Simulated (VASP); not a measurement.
# The band structure of Mg₂Si

Mg₂Si in the cubic space group Fm3̄m, with a = 6.350 Å. The plot shows bands taken from a PBE calculation by VASP (a plane-wave cutoff of 300 eV and 6 × 6 × 6 k-points). Dots are the computed points. Zero is the top of the valence band.

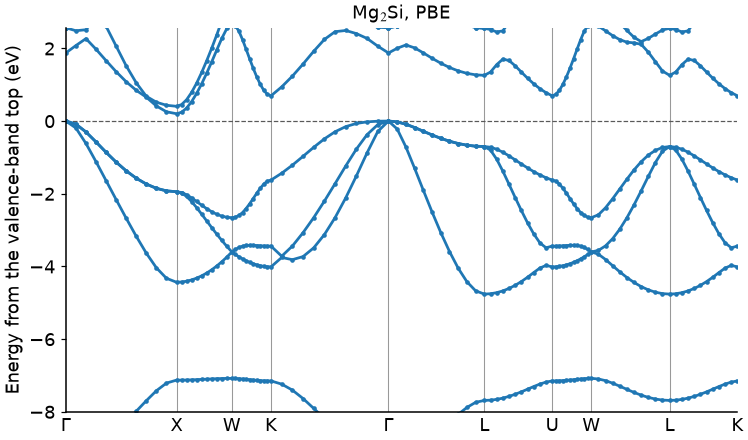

On the lines shown, the highest filled state is at Γ, the lowest empty one at X. The gap between them is 0.20 eV and indirect; the smallest vertical gap is 1.87 eV, at Γ. The uppermost set of filled bands, three in number, spans 4.8 eV on these lines. PBE as a rule gives too small a gap, so the measured one is probably larger.

| point | highest filled (eV) | lowest empty (eV) | difference (eV) |
| --- | --- | --- | --- |
| Γ | 0.00 | 1.87 | 1.87 |
| X | −1.95 | 0.20 | 2.15 |
| W | −2.66 | 2.67 | 5.33 |
| K | −1.62 | 0.69 | 2.32 |
| L | −0.70 | 1.26 | 1.96 |
| U | −1.62 | 0.69 | 2.32 |

Some of these levels lie outside the frame of the plot.

Run time: 4 s on 8 MPI ranks of AMD EPYC 9R45 (Zen 5), shared host (VASP, SCF and bands, PBE, Mg2Si, 3 atoms, k-mesh 6×6×6, cutoff 300 eV).
